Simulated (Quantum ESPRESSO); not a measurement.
# Electron bands of MgO

MgO, cubic, space group Fm3̄m (No. 225), with a = 4.194 Å. These bands were taken from a PBE calculation by Quantum ESPRESSO (a plane-wave cutoff of 1034 eV). Dots are the computed points. Zero is the top of the valence band.

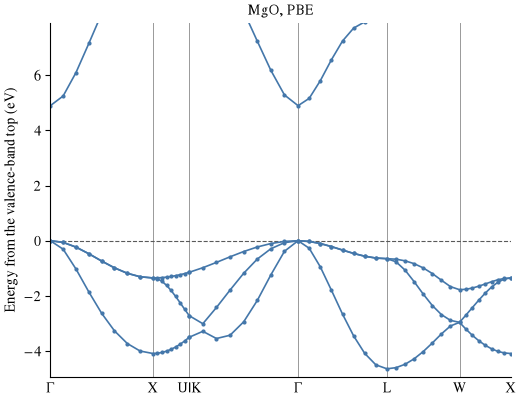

Both band edges lie at Γ on this path. The gap is 4.89 eV and direct on this path, to within 0.01 eV. The uppermost set of filled bands, three in number, spans 4.6 eV on these lines. PBE as a rule gives too small a gap, so the measured one is probably larger.

| point | highest filled (eV) | lowest empty (eV) | difference (eV) |
| --- | --- | --- | --- |
| Γ | 0.00 | 4.89 | 4.89 |
| X | −1.35 | 9.24 | 10.60 |
| U | −1.14 | 10.22 | 11.37 |
| K | −1.14 | 10.22 | 11.37 |
| L | −0.65 | 8.02 | 8.67 |
| W | −1.78 | 11.78 | 13.55 |

Some of these levels lie outside the frame of the plot.

Measured cost of this study's runs, whether or not they are used above (Quantum ESPRESSO's pw.x, PBE, MgO, 2 atoms, cutoff 76 Ry), all on 8 MPI ranks of Arm Neoverse V2, shared host:

| run | k-mesh | wall time |
| --- | --- | --- |
| SCF | 8×8×8 | 1.4 s |
| bands at fixed density | – | 1.1 s |

Each time is that of one step. Some steps read the files of earlier runs, which need not all be listed here.

[This study's Quantum ESPRESSO runs used version 7.5.]
